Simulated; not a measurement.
# HClO (triplet): correlated methods under varied settings at distance Cl1–H2 along a hydrogen transfer = 1.809 Å

Aim: run HClO (triplet) at one geometry under a spread of methods, basis sets, frozen cores, active spaces and options, and see what each costs and gives.

The runs use an electronic-structure code, Gaussian basis; the settings change from run to run.

## Step 1: What is computed

The geometry derives from fragments relaxed apart (PBE0/def2-TZVP) and kept rigid, so it is no stationary point. A hydrogen atom is moved between rigid fragments.

3 atoms, charge 0, spin multiplicity 3.

Atoms are counted from 1 here; the program's logs count them from 0.

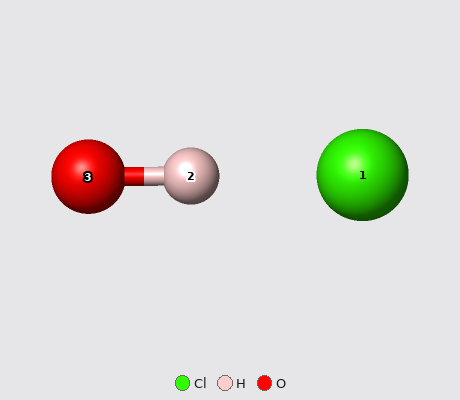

The geometry (chlorine green, hydrogen pink, oxygen red); atoms are numbered from 1 in the order of the file.

## Step 2: BCCD(T) on ROHF/cc-pVDZ

The input, in.yaml:

```yaml
crystal:
  periodic: [false, false, false]
  atoms:
    - {symbol: Cl, position_ang: [0.000000, 0.000000, -1.565333]}
    - {symbol: H, position_ang: [0.000000, 0.000000, 0.243667]}
    - {symbol: O, position_ang: [0.000000, 0.000000, 1.321667]}
basis:
  gaussian: {orbitals: cc-pVDZ}
magnetization: {spin_polarized: false, initial_magnetization: 2}
correlation: {method: bccd_t, electrons: valence}
scf: {lower_state_search: off}
```

Started as:

```console
$ dft run in.yaml --threads 1 --pin off --events-out ev --progress --plain --max-ram 2393MiB
```

Output, cut to the lines that bear on the results:

```text
Functional definition: HF
  name "HF"
  cite "Fock, Z. Phys. 61, 126 (1930) doi:10.1007/BF01340294"
  parent pbe
[...]
367 factors; integrals over basis functions are off by at most 1.3e-3 eV
[...]
mean field -14553.35149165 eV, -534.8258027023 hartree, gradient 2.4e-6 eV, S^2 2.000000; 0 other end points of the search recorded, 0 dependent functions left out
6 core orbitals not correlated: weight in the atoms' cores, before any rotation towards them, 1.000 or more for the frozen orbitals, at most 0.000 for the correlated occupied ones
reference -14553.35149165 eV, -534.8258027023 hartree; 8, 6 occupied and 23, 25 virtual orbitals, 367 factors
second order -7.47534482 eV of doubles, -0.17147265 eV of singles
cycle   1  -8.28908633 eV  change   -6.4e-1 eV  update   5.9e-2
[...]
cycle  12  -8.50010846 eV  change    4.4e-6 eV  update   9.9e-6
perturbative correction -0.12578683 eV, -0.0046225809 hartree
Total energy: -14561.97738694 eV, -535.1427985074 hartree
Checks for a lower state left out: stability, starts, cluster_reference, orbital_swaps, neighbouring_geometries, increment
```

Wall time 1.6 s (1 thread of Intel Xeon Platinum 8175M at 2.50GHz, shared host).

From the report: correlation -8.6259 eV; largest double amplitude 0.05.

## Step 3: CASCI(4,3)/6-31G

Edit in.yaml of step 2 so:

```diff
@@ -7,5 +7,6 @@
 basis:
-  gaussian: {orbitals: cc-pVDZ}
+  gaussian: {orbitals: 6-31G}
 magnetization: {spin_polarized: false, initial_magnetization: 2}
-correlation: {method: bccd_t, electrons: valence}
-scf: {lower_state_search: off}
+correlation: {active_space: {window: {electrons: 4, orbitals: 3}, fixed_orbitals: true}}
+accuracy: high
+output: {forces: true}
```

Same command.

Output, cut to the lines that bear on the results:

```text
Functional definition: HF
  name "HF"
  cite "Fock, Z. Phys. 61, 126 (1930) doi:10.1007/BF01340294"
  parent pbe
[...]
426 factors; integrals over basis functions are off by at most 3.6e-9 eV
[...]
mean field -14551.94594607 eV, -534.7741498548 hartree, gradient 3.2e-8 eV, S^2 2.000000; 17 other end points of the search recorded, 0 dependent functions left out
reference -14551.94594607 eV, -534.7741498548 hartree; 14, 12 occupied and 10, 12 virtual orbitals, 426 factors
state -14551.94594607 eV, -534.7741498548 hartree
[...]
Total energy: -14551.94594607 eV, -534.7741498548 hartree
Atom 0 at     0.000000     0.000000    -1.565333 Å, force     0.000000     0.000000    -2.147459 eV/Å
Atom 1 at     0.000000     0.000000     0.243667 Å, force    -0.000000    -0.000000     5.397610 eV/Å
Atom 2 at     0.000000     0.000000     1.321667 Å, force     0.000000     0.000000    -3.250151 eV/Å
Dipole moment:    -0.000000     0.000000    -0.619446 e Å
```

Run time: 1.8 s. Hardware: 1 thread of Intel Xeon Platinum 8175M at 2.50GHz, shared host.

From the report: 4 determinants; active occupations 2.00, 1.00, 1.00. With so small a space the active step adds no correlation: the energy is the mean field's.

## Step 4: MRCISD+Q(relaxed)(4,5)/6-31G*

The input, in.yaml:

```yaml
crystal:
  periodic: [false, false, false]
  atoms:
    - {symbol: Cl, position_ang: [0.000000, 0.000000, -1.565333]}
    - {symbol: H, position_ang: [0.000000, 0.000000, 0.243667]}
    - {symbol: O, position_ang: [0.000000, 0.000000, 1.321667]}
basis:
  gaussian: {orbitals: "6-31G*"}
magnetization: {spin_polarized: false, initial_magnetization: 2}
correlation: {method: fic_mrcisd_q_relaxed, electrons: outside_noble_gas, active_space: {window: {electrons: 4, orbitals: 5}, states: [{multiplicity: 3, weights: [0.5, 1]}], root: 1}}
```

Same command.

Output, cut to the lines that bear on the results:

```text
Functional definition: HF
  name "HF"
  cite "Fock, Z. Phys. 61, 126 (1930) doi:10.1007/BF01340294"
  parent pbe
[...]
529 factors; integrals over basis functions are off by at most 2.0e-7 eV
[...]
mean field -14552.43692185 eV, -534.7921928819 hartree, gradient 1.3e-6 eV, S^2 2.000000; 18 other end points of the search recorded, 0 dependent functions left out
reference -14552.43692185 eV, -534.7921928819 hartree; 14, 12 occupied and 22, 24 virtual orbitals, 529 factors
state -14552.98493355 eV, -534.8123319405 hartree
state -14552.95697941 eV, -534.8113046447 hartree
contracted CI cycle   1: correlation -0.00000000 eV, -0.0000000000 hartree, residual 2.56e1 eV
contracted CI cycle   2: correlation -6.76179429 eV, -0.2484913570 hartree, residual 3.14e0 eV
contracted CI cycle   3: correlation -6.87685326 eV, -0.2527196959 hartree, residual 8.75e-1 eV
[...]
state -14552.98493355 eV, -534.8123319405 hartree; corrected -14560.44041918 eV, -535.0863159839 hartree
contracted CI cycle   1: correlation 0.00000000 eV, 0.0000000000 hartree, residual 2.56e1 eV
contracted CI cycle   2: correlation -6.75762318 eV, -0.2483380714 hartree, residual 3.13e0 eV
contracted CI cycle   3: correlation -6.87115709 eV, -0.2525103657 hartree, residual 8.32e-1 eV
contracted CI cycle   4: correlation -6.87917260 eV, -0.2528049302 hartree, residual 2.19e-1 eV
contracted CI cycle   5: correlation -6.87968983 eV, -0.2528239381 hartree, residual 5.78e-2 eV
contracted CI cycle   6: correlation -6.87973458 eV, -0.2528255827 hartree, residual 1.73e-2 eV
contracted CI cycle   7: correlation -6.87973855 eV, -0.2528257283 hartree, residual 4.73e-3 eV
contracted CI cycle   8: correlation -6.87973892 eV, -0.2528257421 hartree, residual 1.79e-3 eV
state -14552.95697941 eV, -534.8113046447 hartree; corrected -14560.40265066 eV, -535.0849280165 hartree
Total energy: -14560.40265066 eV, -535.0849280165 hartree
```

Run time: 13 s. Hardware: 1 thread of Intel Xeon Platinum 8175M at 2.50GHz, shared host.

From the report: 100 determinants; active occupations (of the averaged states) 1.66, 1.33, 1.00, 0.01, 0.01.

## Step 5: BCCD on ROHF/cc-pVDZ

The input, in.yaml:

```yaml
crystal:
  periodic: [false, false, false]
  atoms:
    - {symbol: Cl, position_ang: [0.000000, 0.000000, -1.565333]}
    - {symbol: H, position_ang: [0.000000, 0.000000, 0.243667]}
    - {symbol: O, position_ang: [0.000000, 0.000000, 1.321667]}
basis:
  gaussian: {orbitals: cc-pVDZ, fitting: {mean_field: def2-universal-jkfit}, point_charges: [{charge: -1.00, position_ang: [3.285, -0.314, -0.221]}]}
magnetization: {spin_polarized: false, initial_magnetization: 2}
correlation: {method: bccd, electrons: outside_noble_gas}
scf: {omitted_lower_state_checks: [cluster_reference]}
```

Launched as before.

Output, cut to the lines that bear on the results:

```text
Functional definition: HF
  name "HF"
  cite "Fock, Z. Phys. 61, 126 (1930) doi:10.1007/BF01340294"
  parent pbe
[...]
223 factors; integrals over basis functions are off by at most 1.9e-1 eV
[...]
mean field -14553.77970140 eV, -534.8415391202 hartree, gradient 9.0e-7 eV, S^2 2.000000; 20 other end points of the search recorded, 0 dependent functions left out
6 core orbitals not correlated: weight in the atoms' cores, before any rotation towards them, 1.000 or more for the frozen orbitals, at most 0.000 for the correlated occupied ones
reference -14553.77970140 eV, -534.8415391202 hartree; 8, 6 occupied and 23, 25 virtual orbitals, 223 factors
second order -7.34293865 eV of doubles, -0.14941392 eV of singles
cycle   1  -8.12811592 eV  change   -6.3e-1 eV  update   4.4e-2
[...]
cycle  25  -8.31716756 eV  change    2.4e-6 eV  update   2.3e-6
Total energy: -14562.09686896 eV, -535.1471893905 hartree
Checks for a lower state left out: cluster_reference
```

It took 3.3 s on 1 thread of Intel Xeon Platinum 8175M at 2.50GHz, shared host.

From the report: correlation -8.3172 eV; largest double amplitude 0.04.

## Step 6: CCSD(T) on ROHF/cc-pVDZ

The input, in.yaml:

```yaml
crystal:
  periodic: [false, false, false]
  atoms:
    - {symbol: Cl, position_ang: [0.000000, 0.000000, -1.565333]}
    - {symbol: H, position_ang: [0.000000, 0.000000, 0.243667]}
    - {symbol: O, position_ang: [0.000000, 0.000000, 1.321667]}
basis:
  gaussian: {orbitals: cc-pVDZ}
magnetization: {spin_polarized: false, initial_magnetization: 2}
correlation: {method: ccsd_t, electrons: outside_noble_gas, diis_vectors: 12}
output: {forces: true}
```

The command is unchanged.

Output, cut to the lines that bear on the results:

```text
Functional definition: HF
  name "HF"
  cite "Fock, Z. Phys. 61, 126 (1930) doi:10.1007/BF01340294"
  parent pbe
[...]
367 factors; integrals over basis functions are off by at most 1.3e-3 eV
[...]
mean field -14553.43341302 eV, -534.8288132572 hartree, gradient 1.7e-6 eV, S^2 2.000000; 18 other end points of the search recorded, 0 dependent functions left out
[...]
determinant -14553.43341302 eV, -534.8288132572 hartree, with singles and doubles -14561.76284700 eV, -535.1349143098 hartree
determinant -14553.40629035 eV, -534.8278165174 hartree, with singles and doubles -14561.71988603 eV, -535.1333355233 hartree
determinant -14553.35149165 eV, -534.8258027023 hartree, with singles and doubles -14561.85566174 eV, -535.1383251887 hartree
determinant -14552.47230439 eV, -534.7934931664 hartree, with singles and doubles -14560.35615812 eV, -535.0832194471 hartree
[...]
6 core orbitals not correlated: weight in the atoms' cores, before any rotation towards them, 1.000 or more for the frozen orbitals, at most 0.000 for the correlated occupied ones
reference -14553.35149165 eV, -534.8258027023 hartree; 8, 6 occupied and 23, 25 virtual orbitals, 367 factors
second order -7.47534482 eV of doubles, -0.17147265 eV of singles
cycle   1  -8.50444602 eV  change   -4.6e-6 eV  update   3.0e-6
cycle   2  -8.50444606 eV  change   -4.4e-8 eV  update   1.7e-6
perturbative correction -0.12103286 eV, -0.0044478754 hartree
[...]
Total energy: -14561.97697057 eV, -535.1427832059 hartree
Atom 0 at     0.000000     0.000000    -1.565333 Å, force    -0.000000    -0.000000    -0.315475 eV/Å
Atom 1 at     0.000000     0.000000     0.243667 Å, force     0.000000     0.000000     2.508619 eV/Å
Atom 2 at     0.000000     0.000000     1.321667 Å, force     0.000000    -0.000000    -2.193143 eV/Å
Dipole moment:     0.000000    -0.000000    -0.250679 e Å
```

Run time: 12 s. Hardware: 1 thread of Intel Xeon Platinum 8175M at 2.50GHz, shared host.

From the report: correlation -8.6255 eV; T1 0.023; largest double amplitude 0.05.

## Step 7: CASSCF(2,3)/6-31G*

Edit in.yaml of step 6 so:

```diff
@@ -7,5 +7,4 @@
 basis:
-  gaussian: {orbitals: cc-pVDZ}
+  gaussian: {orbitals: "6-31G*"}
 magnetization: {spin_polarized: false, initial_magnetization: 2}
-correlation: {method: ccsd_t, electrons: outside_noble_gas, diis_vectors: 12}
-output: {forces: true}
+correlation: {active_space: {window: {electrons: 2, orbitals: 3}}}
```

Launched as before.

Output, cut to the lines that bear on the results:

```text
Functional definition: HF
  name "HF"
  cite "Fock, Z. Phys. 61, 126 (1930) doi:10.1007/BF01340294"
  parent pbe
[...]
321 factors; integrals over basis functions are off by at most 7.1e-4 eV
[...]
mean field -14552.43687367 eV, -534.7921911115 hartree, gradient 1.5e-6 eV, S^2 2.000000; 18 other end points of the search recorded, 0 dependent functions left out
reference -14552.43687367 eV, -534.7921911115 hartree; 14, 12 occupied and 22, 24 virtual orbitals, 321 factors
state -14552.43687367 eV, -534.7921911115 hartree
Total energy: -14552.43687367 eV, -534.7921911115 hartree
```

It took 4.4 s on 1 thread of Intel Xeon Platinum 8175M at 2.50GHz, shared host.

From the report: 9 determinants; active occupations 1.00, 1.00, 0.00. With so small a space the active step adds no correlation: the energy is the mean field's.

## Step 8: CASSCF(10,7)/cc-pVDZ

Edit in.yaml of step 7 so:

```diff
@@ -7,4 +7,5 @@
 basis:
-  gaussian: {orbitals: "6-31G*"}
+  gaussian: {orbitals: cc-pVDZ}
 magnetization: {spin_polarized: false, initial_magnetization: 2}
-correlation: {active_space: {window: {electrons: 2, orbitals: 3}}}
+correlation: {active_space: {window: {electrons: 10, orbitals: 7}, states: [{multiplicity: 3, weights: [1, 1]}], root: 0}}
+output: {forces: true}
```

Same command.

Output, cut to the lines that bear on the results:

```text
Functional definition: HF
  name "HF"
  cite "Fock, Z. Phys. 61, 126 (1930) doi:10.1007/BF01340294"
  parent pbe
[...]
626 factors; integrals over basis functions are off by at most 1.7e-7 eV
[...]
mean field -14553.43343852 eV, -534.8288141942 hartree, gradient 1.2e-7 eV, S^2 2.000000; 17 other end points of the search recorded, 0 dependent functions left out
reference -14553.43343852 eV, -534.8288141942 hartree; 14, 12 occupied and 23, 25 virtual orbitals, 626 factors
state -14554.25871721 eV, -534.8591426267 hartree
state -14554.25871721 eV, -534.8591426267 hartree
[...]
Total energy: -14554.25871721 eV, -534.8591426267 hartree
Atom 0 at     0.000000     0.000000    -1.565333 Å, force     0.000000    -0.000000    -0.790591 eV/Å
Atom 1 at     0.000000     0.000000     0.243667 Å, force    -0.000000    -0.000000     2.772800 eV/Å
Atom 2 at     0.000000     0.000000     1.321667 Å, force     0.000000     0.000000    -1.982209 eV/Å
Dipole moment:     0.000000     0.000000    -0.265123 e Å
```

Run time: 14 s. Hardware: 1 thread of Intel Xeon Platinum 8175M at 2.50GHz, shared host.

From the report: 441 determinants; active occupations (of the averaged states) 2.00, 2.00, 1.96, 1.50, 1.50, 1.00, 0.04.

## Step 9: NEVPT2(8,7)/6-31G

The input, in.yaml:

```yaml
crystal:
  periodic: [false, false, false]
  atoms:
    - {symbol: Cl, position_ang: [0.000000, 0.000000, -1.565333]}
    - {symbol: H, position_ang: [0.000000, 0.000000, 0.243667]}
    - {symbol: O, position_ang: [0.000000, 0.000000, 1.321667]}
basis:
  gaussian: {orbitals: 6-31G}
magnetization: {spin_polarized: false, initial_magnetization: 2}
correlation: {method: sc_nevpt2, electrons: outside_noble_gas, active_space: {window: {electrons: 8, orbitals: 7}}}
```

Same command.

Output, cut to the lines that bear on the results:

```text
Functional definition: HF
  name "HF"
  cite "Fock, Z. Phys. 61, 126 (1930) doi:10.1007/BF01340294"
  parent pbe
[...]
247 factors; integrals over basis functions are off by at most 2.4e-4 eV
[...]
mean field -14551.94584913 eV, -534.7741462924 hartree, gradient 5.4e-6 eV, S^2 2.000000; 17 other end points of the search recorded, 0 dependent functions left out
reference -14551.94584913 eV, -534.7741462924 hartree; 14, 12 occupied and 10, 12 virtual orbitals, 247 factors
state -14553.48859323 eV, -534.8308410923 hartree
state -14553.48859323 eV, -534.8308410923 hartree; corrected -14555.42174692 eV, -534.9018831801 hartree
Total energy: -14555.42174692 eV, -534.9018831801 hartree
```

Run time: 15 s. Hardware: 1 thread of Intel Xeon Platinum 8175M at 2.50GHz, shared host.

From the report: 608 determinants; active occupations 2.00, 1.99, 1.96, 1.00, 1.00, 0.04, 0.01.

## Step 10: The runs in one table

Where basis and cores are those of an earlier UCCSDT(Q)/cc-pVDZ run (-14562.0080 eV), and the state is the same kind, the miss against it is given.

```csv
level,correlated,functions,energy (eV),from UCCSDT(Q) (meV),time
BCCD(T) on ROHF/cc-pVDZ,valence,37,-14561.9774,30.6,1.6 s
"CASCI(4,3)/6-31G",,24,-14551.9459,,1.8 s
"MRCISD+Q(relaxed)(4,5)/6-31G* (excited root 1 of an average)",outside noble gas,36,-14560.4027,,13 s
BCCD on ROHF/cc-pVDZ (beside a point charge),outside noble gas,37,-14562.0969,,3.3 s
CCSD(T) on ROHF/cc-pVDZ,outside noble gas,37,-14561.9770,31.0,12 s
"CASSCF(2,3)/6-31G*",,36,-14552.4369,,4.4 s
"CASSCF(10,7)/cc-pVDZ (lowest root of an average)",,37,-14554.2587,,14 s
"NEVPT2(8,7)/6-31G",outside noble gas,24,-14555.4217,,15 s
```

## Step 11: Results

| quantity | value |
| --- | --- |
| runs | 8 |
| quickest | BCCD(T) on ROHF/cc-pVDZ, 1.6 s |
| slowest | NEVPT2(8,7)/6-31G, 15 s |

What this shows: Total energies in different bases, with other cores or another treatment of relativity can't be set against each other. NEVPT2(8,7)/6-31G took 9 times as long as BCCD(T) on ROHF/cc-pVDZ; the jobs differ in more than the method. Among the correlated runs with a miss given, it spans +31 to +31 meV.
